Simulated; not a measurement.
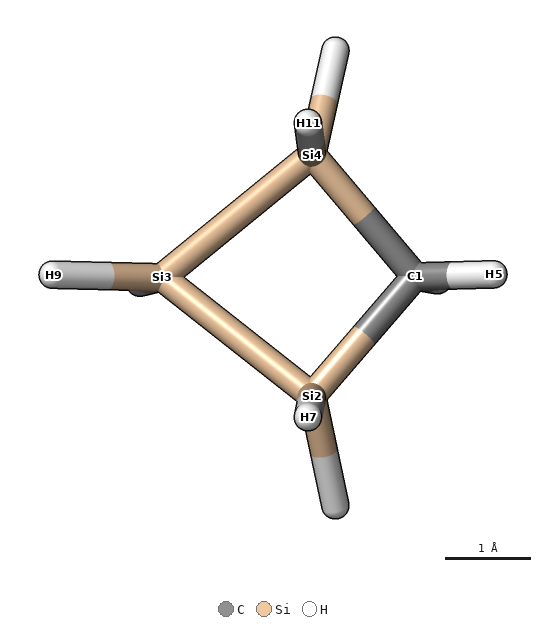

**Figure 1.** The starting structure (stick view, seen at a tilt; atoms are numbered from 1 in the order of the input).

## Molecular dynamics, with input and output: CH₈Si₃

System: CH₈Si₃, SMILES C1[SiH2][SiH2][SiH2]1.
Method: RKS PBE-d3bjatm/def2-SVP.

The geometry comes from this level: PBE0-D4/def2-TZVP. Figures and captions count atoms from 1; the log counts them from 0 in places.

**Input file**
```yaml
crystal:
  periodic: [false, false, false]
  atoms:
    - {symbol: C, position_ang: [-1.069286, 0.513177, -0.629731]}
    - {symbol: Si, position_ang: [-0.841456, -0.035830, 1.172485]}
    - {symbol: Si, position_ang: [1.476927, -0.148167, 0.810110]}
    - {symbol: Si, position_ang: [0.503814, -0.290271, -1.323365]}
    - {symbol: H, position_ang: [-2.011512, 0.246850, -1.110435]}
    - {symbol: H, position_ang: [-0.953454, 1.601724, -0.678289]}
    - {symbol: H, position_ang: [-1.402686, -1.401822, 1.367405]}
    - {symbol: H, position_ang: [-1.429073, 0.866745, 2.201049]}
    - {symbol: H, position_ang: [2.308644, -1.244337, 1.370212]}
    - {symbol: H, position_ang: [2.148260, 1.162077, 1.038301]}
    - {symbol: H, position_ang: [0.239354, -1.712345, -1.679282]}
    - {symbol: H, position_ang: [1.107266, 0.387199, -2.504360]}
basis:
  gaussian: {orbitals: def2-SVP}
hamiltonian: {xc: {name: PBE}, dispersion: d3bjatm}
md: {timestep: 1 fs, n_steps: 20, ensemble: nvt_nose_hoover, temperature: 1500, initial_velocities: maxwell_boltzmann, seed: 860}
```

Run as:
```bash
dft run in.yaml --threads 4 --pin off --events-out ev --progress --plain --max-ram 10444MiB
```

**Output**
```
Functional definition: PBE
  name "PBE"
  cite "Perdew, Burke & Ernzerhof, Phys. Rev. Lett. 77, 3865 (1996) doi:10.1103/PhysRevLett.77.3865"
  parent pbe
  parameter kappa = 0.804
  parameter beta = 0.06672455060314922
  exchange = pbe_x(kappa = kappa, mu = beta*pi^2/3)
  correlation = pbe_c(beta = beta)
1210 factors; their error is unknown
mean field evaluation 1: about -24770.0894 eV, gradient 5.4e1 eV
mean field evaluation 2: about -24754.0553 eV, gradient 8.5e1 eV
mean field evaluation 4: about -24777.5573 eV, gradient 4.2e0 eV
mean field evaluation 8: about -24777.6305 eV, gradient 1.7e-1 eV
mean field evaluation 16: about -24777.5260 eV, gradient 2.2e-4 eV
mean field -24777.52600093 eV, -910.5572857240 hartree, gradient 5.1e-5 eV, S^2 0.000000; 0 other end points of the search recorded, 0 dependent functions left out
the calculation of the forces begins
reference -24777.52604045 eV, -910.5572871763 hartree; 28, 28 occupied and 80, 80 virtual orbitals, 1210 factors
md step     0: t =     0.00 fs  T =  1500.0 K  F+E_penalty+E_count = -24777.85206760 eV  E_kin = 1.938900 eV  conserved = -24775.91316762 eV  (26 SCF iters)
these checks for a lower state are left out or cut short: starts, cluster_reference, orbital_swaps, neighbouring_geometries, increment
1210 factors; their error is unknown
mean field -24777.38051708 eV, -910.5519392909 hartree, gradient 2.2e-5 eV, S^2 0.000000; 0 other end points of the search recorded, 0 dependent functions left out
[... from here on the field's lines of each further geometry are left out, up to the last ...]
md step     1: t =     1.00 fs  T =  1394.8 K  F+E_penalty+E_count = -24777.70766018 eV  E_kin = 1.802857 eV  conserved = -24775.90480599 eV  (27 SCF iters, 3 dispersion substeps)
md step     2: t =     2.00 fs  T =  1232.0 K  F+E_penalty+E_count = -24777.48397697 eV  E_kin = 1.592425 eV  conserved = -24775.89158311 eV  (27 SCF iters, 3 dispersion substeps)
md step     3: t =     3.00 fs  T =  1137.6 K  F+E_penalty+E_count = -24777.36438311 eV  E_kin = 1.470404 eV  conserved = -24775.89408800 eV  (26 SCF iters, 3 dispersion substeps)
md step     4: t =     4.00 fs  T =  1103.2 K  F+E_penalty+E_count = -24777.32722607 eV  E_kin = 1.425989 eV  conserved = -24775.90148820 eV  (28 SCF iters, 3 dispersion substeps)
md step     5: t =     5.00 fs  T =  1053.5 K  F+E_penalty+E_count = -24777.26413296 eV  E_kin = 1.361725 eV  conserved = -24775.90287084 eV  (27 SCF iters, 3 dispersion substeps)
md step     6: t =     6.00 fs  T =   961.9 K  F+E_penalty+E_count = -24777.14287104 eV  E_kin = 1.243401 eV  conserved = -24775.90020871 eV  (29 SCF iters, 3 dispersion substeps)
md step     7: t =     7.00 fs  T =   852.2 K  F+E_penalty+E_count = -24776.99691997 eV  E_kin = 1.101590 eV  conserved = -24775.89640062 eV  (30 SCF iters, 3 dispersion substeps)
md step     8: t =     8.00 fs  T =   764.2 K  F+E_penalty+E_count = -24776.88034416 eV  E_kin = 0.987866 eV  conserved = -24775.89393440 eV  (30 SCF iters, 3 dispersion substeps)
md step     9: t =     9.00 fs  T =   722.4 K  F+E_penalty+E_count = -24776.82700449 eV  E_kin = 0.933721 eV  conserved = -24775.89518915 eV  (29 SCF iters, 3 dispersion substeps)
md step    10: t =    10.00 fs  T =   710.4 K  F+E_penalty+E_count = -24776.81596261 eV  E_kin = 0.918202 eV  conserved = -24775.90019535 eV  (28 SCF iters, 3 dispersion substeps)
md step    11: t =    11.00 fs  T =   678.2 K  F+E_penalty+E_count = -24776.77713574 eV  E_kin = 0.876588 eV  conserved = -24775.90359049 eV  (29 SCF iters, 3 dispersion substeps)
md step    12: t =    12.00 fs  T =   607.2 K  F+E_penalty+E_count = -24776.67779064 eV  E_kin = 0.784842 eV  conserved = -24775.89664641 eV  (29 SCF iters, 3 dispersion substeps)
md step    13: t =    13.00 fs  T =   578.7 K  F+E_penalty+E_count = -24776.63106038 eV  E_kin = 0.748050 eV  conserved = -24775.88740369 eV  (29 SCF iters, 3 dispersion substeps)
md step    14: t =    14.00 fs  T =   671.7 K  F+E_penalty+E_count = -24776.75928818 eV  E_kin = 0.868221 eV  conserved = -24775.89629510 eV  (28 SCF iters, 3 dispersion substeps)
md step    15: t =    15.00 fs  T =   805.0 K  F+E_penalty+E_count = -24776.94224885 eV  E_kin = 1.040501 eV  conserved = -24775.90806845 eV  (29 SCF iters, 3 dispersion substeps)
md step    16: t =    16.00 fs  T =   852.6 K  F+E_penalty+E_count = -24777.00263521 eV  E_kin = 1.102027 eV  conserved = -24775.90825534 eV  (29 SCF iters, 3 dispersion substeps)
md step    17: t =    17.00 fs  T =   796.9 K  F+E_penalty+E_count = -24776.92267588 eV  E_kin = 1.030081 eV  conserved = -24775.90165656 eV  (30 SCF iters, 3 dispersion substeps)
md step    18: t =    18.00 fs  T =   707.9 K  F+E_penalty+E_count = -24776.79858838 eV  E_kin = 0.915047 eV  conserved = -24775.89398718 eV  (30 SCF iters, 3 dispersion substeps)
md step    19: t =    19.00 fs  T =   671.5 K  F+E_penalty+E_count = -24776.74654058 eV  E_kin = 0.867925 eV  conserved = -24775.89042622 eV  (30 SCF iters, 3 dispersion substeps)
the calculation of the forces begins
reference -24776.49260581 eV, -910.5193091536 hartree; 28, 28 occupied and 80, 80 virtual orbitals, 1210 factors
1210 factors; their error is unknown
mean field evaluation 192: about -24776.4926 eV, gradient 3.7e-2 eV
mean field -24776.49256655 eV, -910.5193077110 hartree, gradient 8.5e-6 eV, S^2 0.000000; 1 other end points of the search recorded, 0 dependent functions left out
the calculation of the forces begins
reference -24776.49260581 eV, -910.5193091536 hartree; 28, 28 occupied and 80, 80 virtual orbitals, 1210 factors
md step    20: t =    20.00 fs  T =   726.4 K  F+E_penalty+E_count = -24776.81957021 eV  E_kin = 0.938900 eV  conserved = -24775.89396682 eV  (29 SCF iters, 3 dispersion substeps)
```

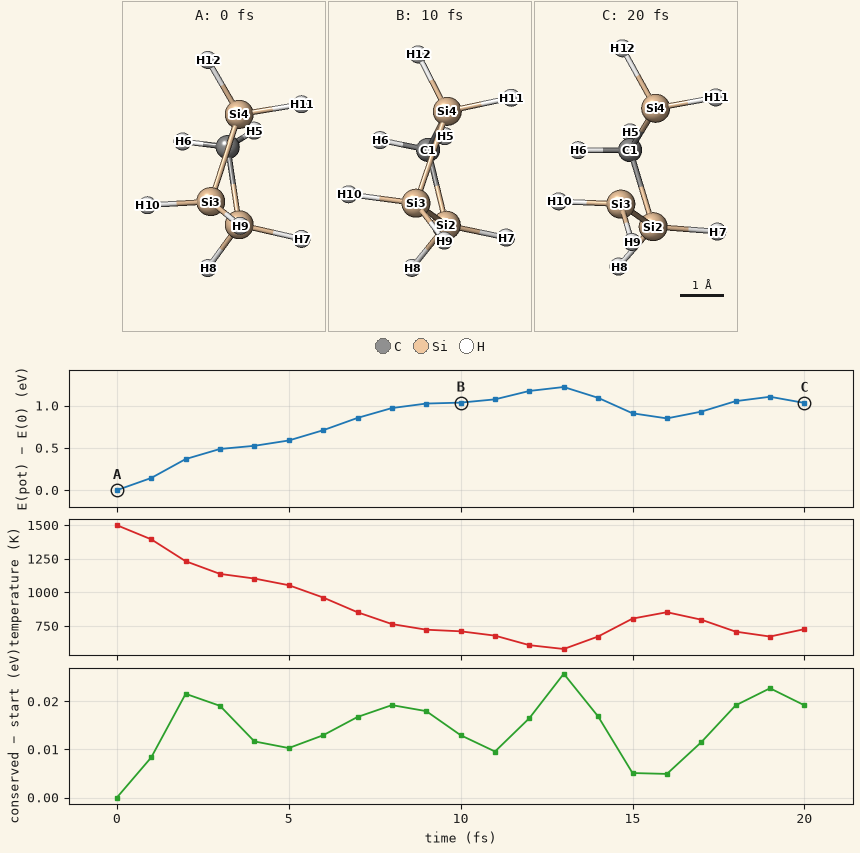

**Figure 2.** Frames of the molecular dynamics (ball-and-stick, seen at an oblique angle) above the curves, on which the letters mark them. The trajectory kept here has 21 frames over 20 fs. The temperature starts at 1500 K, ranges from 579 to 1500 K and averages 710 K over the second half. The potential energy ends 1.032 eV above its first value. The conserved quantity stays within 0.026 eV. After an unweighted best fit of the last frame on the first, the root-mean-square displacement is 0.41 Å.

```
Total energy: -24776.81960946 eV, -910.5313263162 hartree
Atom 0 at    -0.865030     0.626068    -0.529462 Å, force     1.007122     2.148661     0.067458 eV/Å
Atom 1 at    -0.833359    -0.122715     1.218667 Å, force    -0.652776    -1.341452    -1.496763 eV/Å
Atom 2 at     1.410082    -0.068225     0.868821 Å, force     0.734016    -1.263409    -0.700018 eV/Å
Atom 3 at     0.471600    -0.383947    -1.472180 Å, force     0.597615     2.186932     0.244360 eV/Å
Atom 4 at    -1.781429     0.988714    -0.990649 Å, force    -0.892858    -0.379289    -0.427606 eV/Å
Atom 5 at    -0.327846     1.717066    -0.411854 Å, force    -0.619775    -2.205897    -0.146052 eV/Å
Atom 6 at    -1.704553    -1.406756     1.178728 Å, force     0.611338     0.461419     0.226133 eV/Å
Atom 7 at    -1.279373     0.801333     2.180826 Å, force    -0.847443     1.168355     1.560564 eV/Å
Atom 8 at     2.392489    -0.767941     1.784626 Å, force     0.065812    -0.120307    -0.330745 eV/Å
Atom 9 at     1.720180     1.359285     0.924331 Å, force     0.164684     0.848719     0.058972 eV/Å
Atom 10 at     0.343711    -1.797016    -1.832411 Å, force    -0.402603    -0.680086    -0.084971 eV/Å
Atom 11 at     0.744148     0.469671    -2.800027 Å, force     0.234868    -0.823646     1.028668 eV/Å
Dipole moment:    -0.086317     0.034596    -0.021123 e Å
```

**Trajectory as extended XYZ (Å, eV, eV/Å), 8 of the 21 frames kept, from step=0 to step=20**
```
12
Properties=species:S:1:pos:R:3:forces:R:3 step=0 time_fs=0.0 energy=-24777.85207 temperature=1500.0
C    -1.0693    0.5132   -0.6297    0.1112  -0.1296   0.0732
Si   -0.8415   -0.0358    1.1725    0.0647   0.0189   0.1513
Si    1.4769   -0.1482    0.8101   -0.0589  -0.0621  -0.0254
Si    0.5038   -0.2903   -1.3234    0.1627   0.0003  -0.0307
H    -2.0115    0.2469   -1.1104   -0.5147  -0.1350  -0.2637
H    -0.9535    1.6017   -0.6783    0.0554   0.5253  -0.0237
H    -1.4027   -1.4018    1.3674   -0.1020  -0.2933   0.0422
H    -1.4291    0.8667    2.2010   -0.1243   0.1926   0.2308
H     2.3086   -1.2443    1.3702    0.1787  -0.2364   0.1204
H     2.1483    1.1621    1.0383    0.1345   0.2803   0.0439
H     0.2394   -1.7123   -1.6793   -0.0462  -0.3038  -0.0612
H     1.1073    0.3872   -2.5044    0.1388   0.1428  -0.2573
12
Properties=species:S:1:pos:R:3:forces:R:3 step=3 time_fs=3.0 energy=-24777.36438 temperature=1137.6
C    -1.0327    0.5393   -0.6012   -1.3816  -2.6313  -0.5522
Si   -0.8278   -0.0514    1.1760    0.0134  -1.5420  -1.0092
Si    1.4641   -0.1323    0.8228   -0.3689  -1.0069  -0.3904
Si    0.4986   -0.3050   -1.3427    0.4710   1.0565  -0.8462
H    -2.0434    0.2890   -1.0603    0.8273   0.5622   0.1856
H    -0.7364    1.5426   -0.6873    0.0737   2.3839  -0.1089
H    -1.5876   -1.3728    1.3679    0.5104   0.1771  -0.1510
H    -1.4471    0.7988    2.0882   -0.8897   1.5976   1.7852
H     2.2248   -1.2254    1.4812    0.4026  -0.0933   0.0535
H     2.0323    1.1935    0.9257    0.5648   0.9921   0.3133
H     0.2910   -1.6953   -1.7144   -0.1789  -0.9599  -0.2236
H     0.9595    0.4664   -2.6488   -0.0442  -0.5359   0.9439
12
Properties=species:S:1:pos:R:3:forces:R:3 step=6 time_fs=6.0 energy=-24777.14287 temperature=961.9
C    -1.0035    0.5506   -0.5766    0.6738   1.1975  -0.8337
Si   -0.8146   -0.0708    1.1772   -1.6768  -0.2234   0.5282
Si    1.4504   -0.1192    0.8344    0.3572  -0.5037  -0.3206
Si    0.4947   -0.3169   -1.3646    0.1526   0.4433  -1.1833
H    -2.0179    0.3745   -1.0005    0.2453   0.5864  -0.2309
H    -0.5295    1.6424   -0.7003   -1.4875  -1.5744   0.3732
H    -1.7299   -1.3310    1.3562    0.9420   0.3234  -0.2258
H    -1.5268    0.8467    2.1059    0.1400   0.3566   0.5197
H     2.1738   -1.2124    1.5952    0.3456   0.3651  -0.2456
H     1.9590    1.2970    0.8388    0.2100  -0.0513   0.4028
H     0.3288   -1.7502   -1.7658   -0.1043  -0.1802   0.0095
H     0.8107    0.5027   -2.7183    0.2023  -0.7393   1.2067
12
Properties=species:S:1:pos:R:3:forces:R:3 step=9 time_fs=9.0 energy=-24776.82700 temperature=722.4
C    -0.9701    0.5684   -0.5576    1.4813   1.2841  -0.5662
Si   -0.8063   -0.0910    1.1798   -2.7126   1.4017   1.5627
Si    1.4377   -0.1076    0.8450    0.8928   0.1577  -0.3659
Si    0.4912   -0.3276   -1.3899   -0.2486  -0.7279  -0.5746
H    -1.9746    0.5090   -0.9607   -0.6209   0.3465  -0.6055
H    -0.4390    1.6345   -0.6841   -1.4591  -1.5181   0.4664
H    -1.7945   -1.2648    1.3260    0.8506  -0.0686  -0.1543
H    -1.5971    0.9284    2.1722    1.0329  -0.7884  -0.5669
H     2.1530   -1.1697    1.6887    0.3348   0.5635  -0.4462
H     1.9048    1.3976    0.7868   -0.0795  -1.0091   0.5001
H     0.3572   -1.8206   -1.8162   -0.0707   0.6926   0.2972
H     0.6802    0.4790   -2.6902    0.5989  -0.3341   0.4530
12
Properties=species:S:1:pos:R:3:forces:R:3 step=11 time_fs=11.0 energy=-24776.77714 temperature=678.2
C    -0.9423    0.5853   -0.5473   -0.5259  -0.7905  -0.6298
Si   -0.8053   -0.1023    1.1840   -2.5785   2.1176   1.5537
Si    1.4306   -0.0997    0.8515    0.9129   0.2742  -0.5055
Si    0.4886   -0.3357   -1.4079   -0.4131  -1.3998   0.4962
H    -1.9697    0.6164   -0.9607    0.1109   0.0979  -0.2481
H    -0.4480    1.5573   -0.6516   -0.1569   0.7808   0.2650
H    -1.7964   -1.2217    1.2981    0.4696  -0.5880  -0.0594
H    -1.5991    0.9510    2.1948    1.1403  -0.9894  -0.7291
H     2.1551   -1.1154    1.7309    0.4081   0.4663  -0.4258
H     1.8663    1.4217    0.7755   -0.0972  -1.0833   0.5142
H     0.3726   -1.8394   -1.8372   -0.1074   0.8176   0.3553
H     0.6196    0.4451   -2.6458    0.8373   0.2966  -0.5867
12
Properties=species:S:1:pos:R:3:forces:R:3 step=14 time_fs=14.0 energy=-24776.75929 temperature=671.7
C    -0.9064    0.6030   -0.5359   -2.5439  -2.2910  -0.8977
Si   -0.8101   -0.1138    1.1942   -1.7460   2.3199   0.9894
Si    1.4223   -0.0873    0.8598    0.5597  -0.2156  -0.7897
Si    0.4835   -0.3514   -1.4331   -0.3715  -0.9694   1.6011
H    -1.9460    0.7795   -0.9741    0.8381  -0.4538   0.1773
H    -0.4499    1.5352   -0.5861    1.2319   2.6675   0.1811
H    -1.7710   -1.2053    1.2527   -0.0873  -1.1828   0.0456
H    -1.5231    0.9161    2.1788    0.7553  -0.6678  -0.3730
H     2.1892   -1.0034    1.7656    0.5608   0.1132  -0.2156
H     1.8030    1.3862    0.7946    0.0890  -0.2929   0.4166
H     0.3869   -1.8135   -1.8444   -0.2309   0.2214   0.2064
H     0.5898    0.4212   -2.6302    0.9447   0.7513  -1.3416
12
Properties=species:S:1:pos:R:3:forces:R:3 step=17 time_fs=17.0 energy=-24776.92268 temperature=796.9
C    -0.8857    0.6085   -0.5305    0.1345   2.0380  -0.6333
Si   -0.8203   -0.1187    1.2072   -0.8561   0.2566  -0.5524
Si    1.4157   -0.0757    0.8656    0.2482  -1.4350  -0.9087
Si    0.4774   -0.3697   -1.4540    0.0908   1.4387   0.8794
H    -1.8613    0.9069   -0.9772   -0.0538  -0.5599  -0.1131
H    -0.3721    1.6888   -0.5050   -0.5330  -1.8010   0.1569
H    -1.7468   -1.2822    1.2109    0.2016  -0.5841   0.1069
H    -1.3873    0.8309    2.1379   -0.3772   0.7024   1.0215
H     2.2703   -0.8807    1.7810    0.5067  -0.1404  -0.1102
H     1.7481    1.3306    0.8491    0.3529   1.1236   0.2367
H     0.3812   -1.7725   -1.8351   -0.3781  -0.8675  -0.1053
H     0.6388    0.4514   -2.7141    0.6634  -0.1714   0.0215
12
Properties=species:S:1:pos:R:3:forces:R:3 step=20 time_fs=20.0 energy=-24776.81957 temperature=726.4
C    -0.8650    0.6261   -0.5295    1.0071   2.1487   0.0675
Si   -0.8334   -0.1227    1.2187   -0.6528  -1.3415  -1.4968
Si    1.4101   -0.0682    0.8688    0.7340  -1.2634  -0.7000
Si    0.4716   -0.3839   -1.4722    0.5976   2.1869   0.2444
H    -1.7814    0.9887   -0.9906   -0.8929  -0.3793  -0.4276
H    -0.3278    1.7171   -0.4119   -0.6198  -2.2059  -0.1461
H    -1.7046   -1.4068    1.1787    0.6113   0.4614   0.2261
H    -1.2794    0.8013    2.1808   -0.8474   1.1684   1.5606
H     2.3925   -0.7679    1.7846    0.0658  -0.1203  -0.3307
H     1.7202    1.3593    0.9243    0.1647   0.8487   0.0590
H     0.3437   -1.7970   -1.8324   -0.4026  -0.6801  -0.0850
H     0.7441    0.4697   -2.8000    0.2349  -0.8236   1.0287
```

**Summary**

```csv
quantity,value
outcome,finished
mean temperature over the second half,710 K
trajectory,"20 steps, 20 fs"
ensemble,nvt_nose_hoover
temperature in the input,1500 K
time step,1 fs
potential energy (last step),−24776.8196 eV
mean-field energy (last step),−24776.4926 eV
dispersion energy (last step),−0.3270 eV
SCF solution under orbital rotations (last step),stable
largest force (length of the vector) (last step),2.374 eV/Å
dipole moment (last step),0.46 D
hardware,"4 threads of Arm Neoverse V2, 23 GiB of memory available, shared host"
wall time,21 s (CPU time 75 s)
peak memory,0.49 GiB
```

**Remarks**

So short a trajectory is not equilibrated. The temperature stays far from the 1500 K of the thermostat over the second half: the run isn't equilibrated.
